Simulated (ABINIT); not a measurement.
# Phonon dispersion of Cs by PBEsol and PBE

Cs in the cubic space group Im3̄m. Each set was computed in ABINIT at the lattice constants that its functional gives at zero pressure. Both runs share their settings: phonons by linear response on a 4 × 4 × 4 mesh of wavevectors (a plane-wave cutoff of 517 eV and 8 × 8 × 8 k-points).

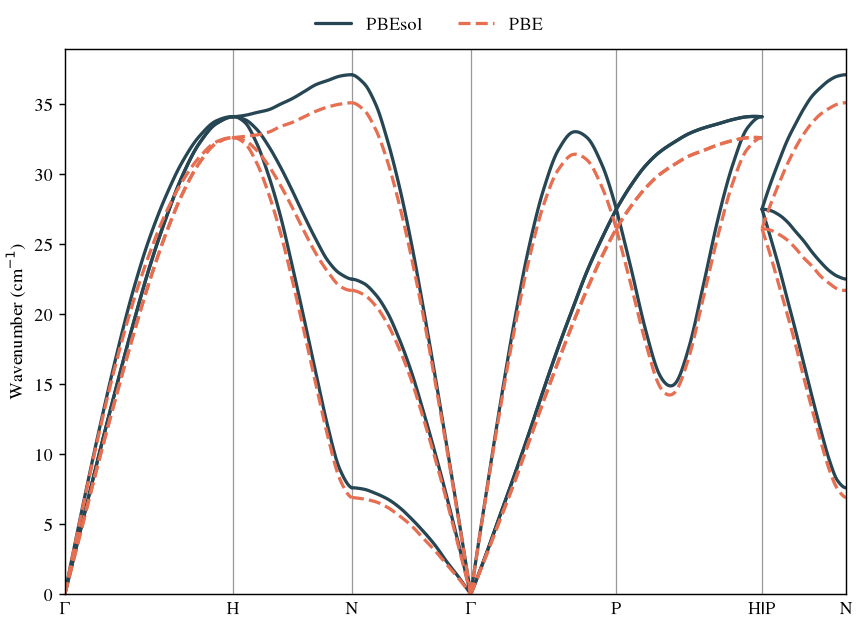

```
functional  lattice constants  highest frequency on the path
    PBEsol        a = 6.011 Å                      37.1 cm⁻¹
       PBE        a = 6.157 Å                      35.1 cm⁻¹
```

The larger the cell, the lower the top of the spectrum: from PBEsol to PBE the volume grows by 7.5 % and the highest frequency falls by 5.4 %. At H the lowest branch lies at 34.1 cm⁻¹ (PBEsol) and 32.6 cm⁻¹ (PBE).

Wall times in the study that this comes from, which may hold more runs than are used here (ABINIT, Cs, 1 atom, k-mesh 8×8×8, cutoff 19 Ha), on shared hosts:

| run | level | q-mesh | hardware | wall time |
| --- | --- | --- | --- | --- |
| single point | PBEsol | – | 4 MPI ranks of Intel Xeon Platinum 8488C (Sapphire Rapids) | 9.5 s |
| phonons by linear response | PBEsol | 4×4×4 | 4 MPI ranks of Intel Xeon Platinum 8488C (Sapphire Rapids) | 23 min |
| phonon dispersion | PBEsol | 4×4×4 | 1 thread of Intel Xeon Platinum 8488C (Sapphire Rapids) | 0.78 s |
| single point | PBE | – | 4 MPI ranks of Intel Xeon at 2.70GHz | 12 s |
| phonons by linear response | PBE | 4×4×4 | 4 MPI ranks of Intel Xeon at 2.70GHz | 30 min |
| phonon dispersion | PBE | 4×4×4 | 1 thread of Intel Xeon at 2.70GHz | 0.71 s |

Each time is that of one step. Some steps read the files of earlier runs, which need not all be listed here.
